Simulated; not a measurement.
# NH− (doublet): from Hartree-Fock to the top rungs at distance N1–H2 = 1.958 Å, 6-31++G**

How much of the correlation energy of NH− (doublet) does each wave-function method recover here?

The runs use an electronic-structure code, Gaussian basis; 6-31++G**, core rule «outside noble gas», up to 1 orbitals frozen.

The runs, in order: UHF; CCSD(T) on ROHF; CCSD(T) on UHF; BCCD(T) on ROHF; CISD; CCSDT(Q) on ROHF; CCSDT(Q) on UHF; CASSCF and MRCISD+Q, 3 electrons in 3 orbitals; CASSCF and NEVPT2, 3 electrons in 3 orbitals; CASSCF and MRCISD+Q, 7 electrons in 5 orbitals; CASSCF and NEVPT2, 7 electrons in 5 orbitals; Full CI.

24 further runs of the same task are left out: 18 that didn't finish, 6 set aside as unsound or not needed.

## 1. What is computed

The geometry derives from a PBE0/def2-TZVPD stationary point (not a proven minimum). One bond is set to the value named and the two fragments are kept rigid.

2 atoms, charge -1, spin multiplicity 2.

Atoms are counted from 1 here; the program's logs count them from 0.

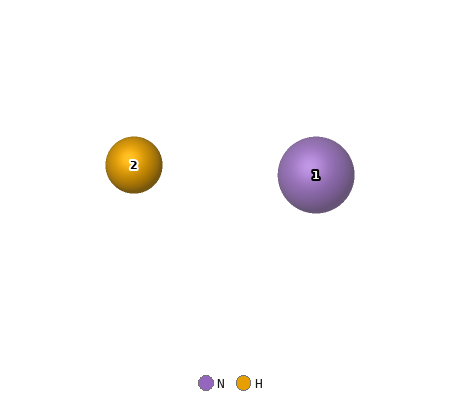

The geometry (nitrogen purple, hydrogen amber); atoms are numbered from 1 in the order of the file.

In the tables R marks a restricted open-shell determinant and U an unrestricted one; 'pair' is the active space of 3 electrons in 3 orbitals; 'valence' is the active space of 7 electrons in 5 orbitals; energies count from the table's Hartree-Fock row.

## 2. UHF

in.yaml

```yaml
crystal:
  periodic: [false, false, false]
  atoms:
    - {symbol: N, position_ang: [0.000000, 0.000000, 0.000000]}
    - {symbol: H, position_ang: [0.000000, 0.000000, 1.958000]}
basis:
  gaussian: {orbitals: "6-31++G**"}
total_charge: -1
magnetization: {spin_polarized: true, initial_magnetization: 1}
hamiltonian: {xc: hf}
output: {orbitals: {seedname: orbitals}}
```

Run with:

```bash
$ dft run in.yaml --threads 1 --pin off --events-out ev --progress --plain --max-ram 2393MiB
```

Standard output:

```text
Functional definition: HF
  name "HF"
  cite "Fock, Z. Phys. 61, 126 (1930) doi:10.1007/BF01340294"
  parent pbe
  exchange = exact_x
  correlation = 0
228 factors; integrals over basis functions are off by at most 8.5e-4 eV
mean field evaluation 1: about -1486.1514 eV, gradient 2.6e1 eV
mean field evaluation 2: about -1486.1518 eV, gradient 2.6e1 eV
mean field evaluation 4: about -1490.9514 eV, gradient 3.4e0 eV
mean field evaluation 8: about -1491.3178 eV, gradient 1.6e0 eV
mean field evaluation 16: about -1491.9125 eV, gradient 6.4e-3 eV
mean field evaluation 32: about -1490.4450 eV, gradient 1.1e1 eV
mean field evaluation 64: about -1489.1066 eV, gradient 3.6e0 eV
mean field evaluation 96: about -1491.5779 eV, gradient 1.3e-1 eV
mean field evaluation 128: about -1486.5978 eV, gradient 3.3e0 eV
mean field evaluation 160: about -1487.7364 eV, gradient 1.5e1 eV
mean field evaluation 192: about -1487.6162 eV, gradient 7.3e0 eV
mean field evaluation 224: about -1490.9672 eV, gradient 2.5e0 eV
mean field evaluation 256: about -1491.1696 eV, gradient 3.9e0 eV
mean field evaluation 288: about -1491.1169 eV, gradient 3.0e0 eV
mean field evaluation 320: about -1491.5582 eV, gradient 6.4e-1 eV
mean field evaluation 352: about -1485.8217 eV, gradient 7.2e0 eV
mean field -1491.91251271 eV, -54.8267735873 hartree, gradient 1.3e-5 eV, S^2 1.595607; 15 other end points of the search recorded, 0 dependent functions left out
reference -1491.91251271 eV, -54.8267735873 hartree; 5, 4 occupied and 20, 21 virtual orbitals, 228 factors
Total energy: -1491.91251271 eV, -54.8267735873 hartree
```

It took 0.48 s on 1 thread of Arm Neoverse V1, shared host.

From the report: ⟨S²⟩ of the determinant 1.596 (pure doublet: 0.75). The determinant is far from a pure spin state, so its energy mixes those of several spin states (harmless only where they are near-degenerate, as at dissociation).

## 3. CCSD(T) on ROHF

Changes to in.yaml since step 2:

```diff
@@ -8,4 +8,3 @@
 total_charge: -1
-magnetization: {spin_polarized: true, initial_magnetization: 1}
-hamiltonian: {xc: hf}
-output: {orbitals: {seedname: orbitals}}
+magnetization: {spin_polarized: false, initial_magnetization: 1}
+correlation: {method: ccsd_t, electrons: outside_noble_gas}
```

Launched as before.

Standard output, shortened:

```text
Functional definition: HF
  name "HF"
  cite "Fock, Z. Phys. 61, 126 (1930) doi:10.1007/BF01340294"
  parent pbe
[...]
228 factors; integrals over basis functions are off by at most 8.5e-4 eV
[...]
mean field -1490.93252996 eV, -54.7907598855 hartree, gradient 1.1e-6 eV, S^2 0.750000; 13 other end points of the search recorded, 0 dependent functions left out
[...]
determinant -1490.93252996 eV, -54.7907598855 hartree, with singles and doubles -1495.94389761 eV, -54.9749242501 hartree
determinant -1489.22918874 eV, -54.7281632502 hartree, with singles and doubles -1493.89716427 eV, -54.8997081872 hartree
determinant -1489.06875315 eV, -54.7222673511 hartree, with singles and doubles -1493.40941589 eV, -54.8817837646 hartree
determinant -1487.93617295 eV, -54.6806457964 hartree, with singles and doubles -1491.96192943 eV, -54.8285896183 hartree
unrestricted determinant -1491.91251271 eV, -54.8267735873 hartree, S^2 1.5956
1 core orbitals not correlated: weight in the atoms' cores, before any rotation towards them, 1.000 or more for the frozen orbitals, at most 0.000 for the correlated occupied ones
reference -1490.93252996 eV, -54.7907598855 hartree; 4, 3 occupied and 20, 21 virtual orbitals, 228 factors
second order -3.88190653 eV of doubles, -0.07105167 eV of singles
cycle   1  -5.01535624 eV  change   -4.0e-3 eV  update   5.8e-3
[...]
cycle  13  -5.02890597 eV  change    1.8e-6 eV  update   2.9e-6
perturbative correction -0.31234185 eV, -0.0114783513 hartree
Total energy: -1496.27377778 eV, -54.9870471226 hartree
```

Wall time 1.2 s (1 thread of Arm Neoverse V1, shared host).

From the report: correlation -5.3412 eV; T1 0.092; largest double amplitude 0.14.

## 4. CCSD(T) on UHF

Changes to in.yaml since step 3:

```diff
@@ -8,3 +8,3 @@
 total_charge: -1
-magnetization: {spin_polarized: false, initial_magnetization: 1}
+magnetization: {spin_polarized: true, initial_magnetization: 1}
 correlation: {method: ccsd_t, electrons: outside_noble_gas}
```

Launched as before.

Standard output, shortened:

```text
Functional definition: HF
  name "HF"
  cite "Fock, Z. Phys. 61, 126 (1930) doi:10.1007/BF01340294"
  parent pbe
[...]
228 factors; integrals over basis functions are off by at most 8.5e-4 eV
[...]
mean field -1491.91251271 eV, -54.8267735873 hartree, gradient 1.5e-6 eV, S^2 1.595607; 29 other end points of the search recorded, 0 dependent functions left out
determinant -1491.91251271 eV, -54.8267735873 hartree, with singles and doubles -1495.92632416 eV, -54.9742784374 hartree
determinant -1491.65873062 eV, -54.8174472678 hartree, with singles and doubles -1495.66751346 eV, -54.9647673199 hartree
determinant -1491.58133646 eV, -54.8146030847 hartree, with singles and doubles -1495.57711366 eV, -54.9614451884 hartree
determinant -1491.57911414 eV, -54.8145214158 hartree, with singles and doubles -1495.56667413 eV, -54.9610615429 hartree
[...]
determinant -1491.57911414 eV, -54.8145214158 hartree, with singles and doubles -1495.66648555 eV, -54.9647295449 hartree
determinant -1491.30094870 eV, -54.8042990247 hartree, with singles and doubles -1495.86849632 eV, -54.9721533038 hartree
determinant -1491.01466431 eV, -54.7937782674 hartree, with singles and doubles -1495.91056905 eV, -54.9736994481 hartree
determinant -1491.01466431 eV, -54.7937782674 hartree, with singles and doubles -1495.94444947 eV, -54.9749445303 hartree
1 core orbitals not correlated: weight in the atoms' cores, before any rotation towards them, 1.000 or more for the frozen orbitals, at most 0.000 for the correlated occupied ones
reference -1491.91251271 eV, -54.8267735873 hartree; 4, 3 occupied and 20, 21 virtual orbitals, 228 factors
second order -3.28514839 eV of doubles, -0.00000000 eV of singles
cycle   1  -4.10809039 eV  change   -4.2e-7 eV  update   4.1e-6
[...]
cycle   6  -4.10807565 eV  change    2.8e-6 eV  update   6.4e-7
perturbative correction -0.18907261 eV, -0.0069482904 hartree
Total energy: -1496.20966097 eV, -54.9846908734 hartree
```

Run time: 2.9 s. Hardware: 1 thread of Arm Neoverse V1, shared host.

From the report: ⟨S²⟩ of the determinant 1.596 (pure doublet: 0.75); correlation -4.2971 eV; T1 0.083; largest double amplitude 0.15. The determinant is far from a pure spin state, so its energy mixes those of several spin states (harmless only where they are near-degenerate, as at dissociation).

## 5. BCCD(T) on ROHF

Changes to in.yaml since step 4:

```diff
@@ -8,3 +8,3 @@
 total_charge: -1
-magnetization: {spin_polarized: true, initial_magnetization: 1}
-correlation: {method: ccsd_t, electrons: outside_noble_gas}
+magnetization: {spin_polarized: false, initial_magnetization: 1}
+correlation: {method: bccd_t, electrons: outside_noble_gas}
```

Launched as before.

Standard output, shortened:

```text
Functional definition: HF
  name "HF"
  cite "Fock, Z. Phys. 61, 126 (1930) doi:10.1007/BF01340294"
  parent pbe
[...]
228 factors; integrals over basis functions are off by at most 8.5e-4 eV
[...]
mean field -1490.93252996 eV, -54.7907598855 hartree, gradient 1.1e-6 eV, S^2 0.750000; 13 other end points of the search recorded, 0 dependent functions left out
[...]
determinant -1490.93252996 eV, -54.7907598855 hartree, with singles and doubles -1495.94389761 eV, -54.9749242501 hartree
determinant -1489.22918874 eV, -54.7281632502 hartree, with singles and doubles -1493.89716427 eV, -54.8997081872 hartree
determinant -1489.06875315 eV, -54.7222673511 hartree, with singles and doubles -1493.40941589 eV, -54.8817837646 hartree
determinant -1487.93617295 eV, -54.6806457964 hartree, with singles and doubles -1491.96192943 eV, -54.8285896183 hartree
unrestricted determinant -1491.91251271 eV, -54.8267735873 hartree, S^2 1.5956
1 core orbitals not correlated: weight in the atoms' cores, before any rotation towards them, 1.000 or more for the frozen orbitals, at most 0.000 for the correlated occupied ones
reference -1490.93252996 eV, -54.7907598855 hartree; 4, 3 occupied and 20, 21 virtual orbitals, 228 factors
second order -3.88190653 eV of doubles, -0.07105167 eV of singles
cycle   1  -4.96736933 eV  change    4.4e-2 eV  update   6.7e-2
[...]
cycle  17  -5.04862229 eV  change    1.5e-6 eV  update   3.8e-6
perturbative correction -0.25513868 eV, -0.0093761736 hartree
Total energy: -1496.23629093 eV, -54.9856695064 hartree
```

Run time: 1.4 s. Hardware: 1 thread of Arm Neoverse V1, shared host.

From the report: correlation -5.3038 eV; largest double amplitude 0.12.

## 6. CISD

Changes to in.yaml since step 5:

```diff
@@ -9,2 +9,2 @@
 magnetization: {spin_polarized: false, initial_magnetization: 1}
-correlation: {method: bccd_t, electrons: outside_noble_gas}
+correlation: {active_space: {ras: {orbitals: [3, 1, 20], electrons: 7, max_holes: 2, max_particles: 2}, fixed_orbitals: true}}
```

The command is unchanged.

Standard output, shortened:

```text
Functional definition: HF
  name "HF"
  cite "Fock, Z. Phys. 61, 126 (1930) doi:10.1007/BF01340294"
  parent pbe
[...]
228 factors; integrals over basis functions are off by at most 8.5e-4 eV
[...]
mean field -1490.93252996 eV, -54.7907598855 hartree, gradient 1.1e-6 eV, S^2 0.750000; 12 other end points of the search recorded, 0 dependent functions left out
reference -1490.93252996 eV, -54.7907598855 hartree; 5, 4 occupied and 20, 21 virtual orbitals, 228 factors
state -1495.58284348 eV, -54.9616557556 hartree
Total energy: -1495.58284348 eV, -54.9616557556 hartree
```

Wall time 0.75 s (1 thread of Arm Neoverse V1, shared host).

From the report: 2,835 determinants.

## 7. CCSDT(Q) on ROHF

Changes to in.yaml since step 6:

```diff
@@ -9,2 +9,2 @@
 magnetization: {spin_polarized: false, initial_magnetization: 1}
-correlation: {active_space: {ras: {orbitals: [3, 1, 20], electrons: 7, max_holes: 2, max_particles: 2}, fixed_orbitals: true}}
+correlation: {method: ccsdt_q, electrons: outside_noble_gas}
```

Launched as before.

Standard output, shortened:

```text
Functional definition: HF
  name "HF"
  cite "Fock, Z. Phys. 61, 126 (1930) doi:10.1007/BF01340294"
  parent pbe
[...]
379 factors; integrals over basis functions are off by at most 2.0e-7 eV
[...]
mean field -1490.93257754 eV, -54.7907616343 hartree, gradient 1.1e-6 eV, S^2 0.750000; 13 other end points of the search recorded, 0 dependent functions left out
[...]
determinant -1490.93257754 eV, -54.7907616343 hartree, with singles and doubles -1495.94397909 eV, -54.9749272442 hartree
determinant -1489.22923387 eV, -54.7281649089 hartree, with singles and doubles -1493.89723547 eV, -54.8997108035 hartree
determinant -1489.06884075 eV, -54.7222705703 hartree, with singles and doubles -1493.40949438 eV, -54.8817866493 hartree
determinant -1487.93618951 eV, -54.6806464052 hartree, with singles and doubles -1491.96198294 eV, -54.8285915848 hartree
unrestricted determinant -1491.91258532 eV, -54.8267762558 hartree, S^2 1.5956
1 core orbitals not correlated: weight in the atoms' cores, before any rotation towards them, 1.000 or more for the frozen orbitals, at most 0.000 for the correlated occupied ones
reference -1490.93257754 eV, -54.7907616343 hartree; 4, 3 occupied and 20, 21 virtual orbitals, 379 factors
second order -3.88194985 eV of doubles, -0.07105149 eV of singles
cycle   1  -4.34195454 eV  change   -3.9e-1 eV  update   1.4e-1
[...]
cycle  32  -5.37315805 eV  change   -2.7e-8 eV  update   1.1e-7
perturbative correction -0.02628051 eV, -0.0009657908 hartree
Total energy: -1496.33201609 eV, -54.9891873411 hartree
```

It took 5.5 s on 1 thread of Arm Neoverse V1, shared host.

From the report: correlation -5.3994 eV; T1 0.093; largest double amplitude 0.17.

## 8. CCSDT(Q) on UHF

Changes to in.yaml since step 7:

```diff
@@ -8,3 +8,3 @@
 total_charge: -1
-magnetization: {spin_polarized: false, initial_magnetization: 1}
+magnetization: {spin_polarized: true, initial_magnetization: 1}
 correlation: {method: ccsdt_q, electrons: outside_noble_gas}
```

Launched as before.

Standard output, shortened:

```text
Functional definition: HF
  name "HF"
  cite "Fock, Z. Phys. 61, 126 (1930) doi:10.1007/BF01340294"
  parent pbe
[...]
379 factors; integrals over basis functions are off by at most 2.0e-7 eV
[...]
mean field -1491.91258532 eV, -54.8267762558 hartree, gradient 1.6e-6 eV, S^2 1.595633; 29 other end points of the search recorded, 0 dependent functions left out
determinant -1491.91258532 eV, -54.8267762558 hartree, with singles and doubles -1495.92638014 eV, -54.9742804947 hartree
determinant -1491.65875490 eV, -54.8174481601 hartree, with singles and doubles -1495.66756399 eV, -54.9647691767 hartree
determinant -1491.58135545 eV, -54.8146037828 hartree, with singles and doubles -1495.57716239 eV, -54.9614469794 hartree
determinant -1491.57913360 eV, -54.8145221310 hartree, with singles and doubles -1495.56671952 eV, -54.9610632109 hartree
[...]
determinant -1491.57913360 eV, -54.8145221310 hartree, with singles and doubles -1495.66653440 eV, -54.9647313400 hartree
determinant -1491.30102517 eV, -54.8043018348 hartree, with singles and doubles -1495.86857841 eV, -54.9721563206 hartree
determinant -1491.01471437 eV, -54.7937801070 hartree, with singles and doubles -1495.91065319 eV, -54.9737025400 hartree
determinant -1491.01471437 eV, -54.7937801070 hartree, with singles and doubles -1495.94453218 eV, -54.9749475701 hartree
1 core orbitals not correlated: weight in the atoms' cores, before any rotation towards them, 1.000 or more for the frozen orbitals, at most 0.000 for the correlated occupied ones
reference -1491.91258532 eV, -54.8267762558 hartree; 4, 3 occupied and 20, 21 virtual orbitals, 379 factors
second order -3.28514942 eV of doubles, -0.00000000 eV of singles
cycle   1  -3.61032938 eV  change   -3.3e-1 eV  update   7.7e-2
[...]
cycle  40  -4.39317640 eV  change   -7.5e-8 eV  update   6.3e-8
perturbative correction -0.03208424 eV, -0.0011790740 hartree
Total energy: -1496.33784596 eV, -54.9894015848 hartree
```

Wall time 7 s (1 thread of Arm Neoverse V1, shared host).

From the report: ⟨S²⟩ of the determinant 1.596 (pure doublet: 0.75); correlation -4.4253 eV; T1 0.109; largest double amplitude 0.22. The determinant is far from a pure spin state, so its energy mixes those of several spin states (harmless only where they are near-degenerate, as at dissociation).

## 9. CASSCF and MRCISD+Q, 3 electrons in 3 orbitals

in.yaml

```yaml
crystal:
  periodic: [false, false, false]
  atoms:
    - {symbol: N, position_ang: [0.000000, 0.000000, 0.000000]}
    - {symbol: H, position_ang: [0.000000, 0.000000, 1.958000]}
basis:
  gaussian: {orbitals: "6-31++G**"}
total_charge: -1
magnetization: {spin_polarized: false, initial_magnetization: 1}
correlation: {method: fic_mrcisd_q, electrons: outside_noble_gas, active_space: {window: {electrons: 3, orbitals: 3}}}
```

Launched as before.

Standard output, shortened:

```text
Functional definition: HF
  name "HF"
  cite "Fock, Z. Phys. 61, 126 (1930) doi:10.1007/BF01340294"
  parent pbe
[...]
228 factors; integrals over basis functions are off by at most 8.5e-4 eV
[...]
mean field -1490.93252996 eV, -54.7907598855 hartree, gradient 1.1e-6 eV, S^2 0.750000; 12 other end points of the search recorded, 0 dependent functions left out
reference -1490.93252996 eV, -54.7907598855 hartree; 5, 4 occupied and 20, 21 virtual orbitals, 228 factors
state -1492.29096791 eV, -54.8406815596 hartree
contracted CI cycle   1: correlation 0.00000000 eV, 0.0000000000 hartree, residual 1.74e1 eV
contracted CI cycle   2: correlation -3.61056251 eV, -0.1326857251 hartree, residual 2.52e0 eV
contracted CI cycle   3: correlation -3.73467886 eV, -0.1372469165 hartree, residual 8.93e-1 eV
contracted CI cycle   4: correlation -3.75291079 eV, -0.1379169277 hartree, residual 3.12e-1 eV
contracted CI cycle   5: correlation -3.75509820 eV, -0.1379973137 hartree, residual 1.21e-1 eV
contracted CI cycle   6: correlation -3.75555457 eV, -0.1380140850 hartree, residual 7.33e-2 eV
contracted CI cycle   7: correlation -3.75572371 eV, -0.1380203006 hartree, residual 4.24e-2 eV
contracted CI cycle   8: correlation -3.75576888 eV, -0.1380219604 hartree, residual 1.74e-2 eV
contracted CI cycle   9: correlation -3.75577636 eV, -0.1380222356 hartree, residual 6.64e-3 eV
contracted CI cycle  10: correlation -3.75577723 eV, -0.1380222674 hartree, residual 2.36e-3 eV
contracted CI cycle  11: correlation -3.75577734 eV, -0.1380222714 hartree, residual 7.96e-4 eV
contracted CI cycle  12: correlation -3.75577735 eV, -0.1380222719 hartree, residual 2.69e-4 eV
state -1492.29096791 eV, -54.8406815596 hartree; corrected -1496.30900242 eV, -54.9883416043 hartree
Total energy: -1496.30900242 eV, -54.9883416043 hartree
```

Run time: 0.63 s. Hardware: 1 thread of Arm Neoverse V1, shared host.

From the report: 5 determinants; active occupations 1.73, 1.00, 0.27.

## 10. CASSCF and NEVPT2, 3 electrons in 3 orbitals

Changes to in.yaml since step 9:

```diff
@@ -9,2 +9,2 @@
 magnetization: {spin_polarized: false, initial_magnetization: 1}
-correlation: {method: fic_mrcisd_q, electrons: outside_noble_gas, active_space: {window: {electrons: 3, orbitals: 3}}}
+correlation: {method: sc_nevpt2, electrons: outside_noble_gas, active_space: {window: {electrons: 3, orbitals: 3}}}
```

Same command.

Standard output, shortened:

```text
Functional definition: HF
  name "HF"
  cite "Fock, Z. Phys. 61, 126 (1930) doi:10.1007/BF01340294"
  parent pbe
[...]
228 factors; integrals over basis functions are off by at most 8.5e-4 eV
[...]
mean field -1490.93252996 eV, -54.7907598855 hartree, gradient 1.1e-6 eV, S^2 0.750000; 12 other end points of the search recorded, 0 dependent functions left out
reference -1490.93252996 eV, -54.7907598855 hartree; 5, 4 occupied and 20, 21 virtual orbitals, 228 factors
state -1492.29096791 eV, -54.8406815596 hartree
state -1492.29096791 eV, -54.8406815596 hartree; corrected -1495.70832659 eV, -54.9662671748 hartree
Total energy: -1495.70832659 eV, -54.9662671748 hartree
```

Wall time 0.39 s (1 thread of Arm Neoverse V1, shared host).

From the report: 5 determinants; active occupations 1.73, 1.00, 0.27.

## 11. CASSCF and MRCISD+Q, 7 electrons in 5 orbitals

in.yaml

```yaml
crystal:
  periodic: [false, false, false]
  atoms:
    - {symbol: N, position_ang: [0.000000, 0.000000, 0.000000]}
    - {symbol: H, position_ang: [0.000000, 0.000000, 1.958000]}
basis:
  gaussian: {orbitals: "6-31++G**"}
total_charge: -1
magnetization: {spin_polarized: false, initial_magnetization: 1}
correlation: {method: fic_mrcisd_q, electrons: outside_noble_gas, active_space: {window: {electrons: 7, orbitals: 5}, shells: [{species: H, l: s, shell: 1}, {species: "N", l: s, shell: 2}, {species: "N", l: p, shell: 2}]}}
```

Same command.

Standard output, shortened:

```text
Functional definition: HF
  name "HF"
  cite "Fock, Z. Phys. 61, 126 (1930) doi:10.1007/BF01340294"
  parent pbe
[...]
379 factors; integrals over basis functions are off by at most 2.0e-7 eV
[...]
mean field -1490.93257754 eV, -54.7907616343 hartree, gradient 1.1e-6 eV, S^2 0.750000; 12 other end points of the search recorded, 0 dependent functions left out
reference -1490.93257754 eV, -54.7907616343 hartree; 5, 4 occupied and 20, 21 virtual orbitals, 379 factors
state -1492.35355214 eV, -54.8429814878 hartree
contracted CI cycle   1: correlation 0.00000000 eV, 0.0000000000 hartree, residual 1.74e1 eV
contracted CI cycle   2: correlation -3.55075253 eV, -0.1304877486 hartree, residual 2.96e0 eV
contracted CI cycle   3: correlation -3.68780999 eV, -0.1355245174 hartree, residual 9.10e-1 eV
contracted CI cycle   4: correlation -3.70704297 eV, -0.1362313165 hartree, residual 4.13e-1 eV
contracted CI cycle   5: correlation -3.70999198 eV, -0.1363396904 hartree, residual 1.42e-1 eV
contracted CI cycle   6: correlation -3.71035895 eV, -0.1363531764 hartree, residual 4.58e-2 eV
contracted CI cycle   7: correlation -3.71040229 eV, -0.1363547690 hartree, residual 1.43e-2 eV
contracted CI cycle   8: correlation -3.71040624 eV, -0.1363549142 hartree, residual 4.43e-3 eV
contracted CI cycle   9: correlation -3.71040656 eV, -0.1363549260 hartree, residual 1.29e-3 eV
contracted CI cycle  10: correlation -3.71040659 eV, -0.1363549271 hartree, residual 3.79e-4 eV
state -1492.35355214 eV, -54.8429814878 hartree; corrected -1496.31682132 eV, -54.9886289437 hartree
Total energy: -1496.31682132 eV, -54.9886289437 hartree
Checks for a lower state left out: starts, orbital_swaps
```

It took 0.6 s on 1 thread of Arm Neoverse V1, shared host.

From the report: 13 determinants; active occupations 2.00, 2.00, 1.75, 1.00, 0.26.

(Continued in part 2 of 2.)
